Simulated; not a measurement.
# Phonons of K with LDA, PBEsol and PBE

K, cubic, space group Im3̄m (No. 229). Each set was computed at the lattice constants that its functional gives at zero pressure. All runs share their settings: phonons by linear response on a 4 × 4 × 4 mesh of wavevectors (a plane-wave cutoff of 420 eV and 16 × 16 × 16 k-points).

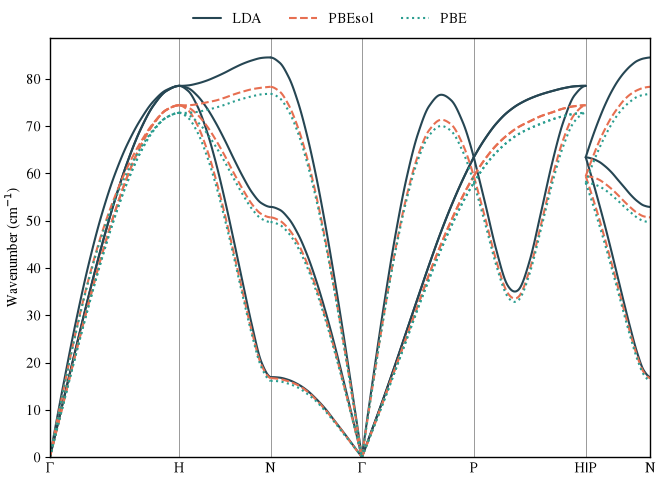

| functional | lattice constants | highest frequency on the path |
| --- | --- | --- |
| LDA | a = 5.043 Å | 84.5 cm⁻¹ |
| PBEsol | a = 5.225 Å | 78.3 cm⁻¹ |
| PBE | a = 5.281 Å | 76.8 cm⁻¹ |

LDA has the smallest cell and the highest top frequency, PBE the largest cell and the lowest: 14.9 % more volume goes with a top frequency 9.1 % lower. At H the lowest branch lies at 78.5 cm⁻¹ (LDA), 74.4 cm⁻¹ (PBEsol) and 72.8 cm⁻¹ (PBE).

Run times and hardware (DFPT phonons, K, 1 atom, k-mesh 16×16×16, cutoff 420 eV, q-mesh 4×4×4), all on 4 threads of Arm Neoverse V2, shared host:

| level | wall time |
| --- | --- |
| LDA | 2 min |
| PBEsol | 2.7 min |
| PBE | 2.6 min |
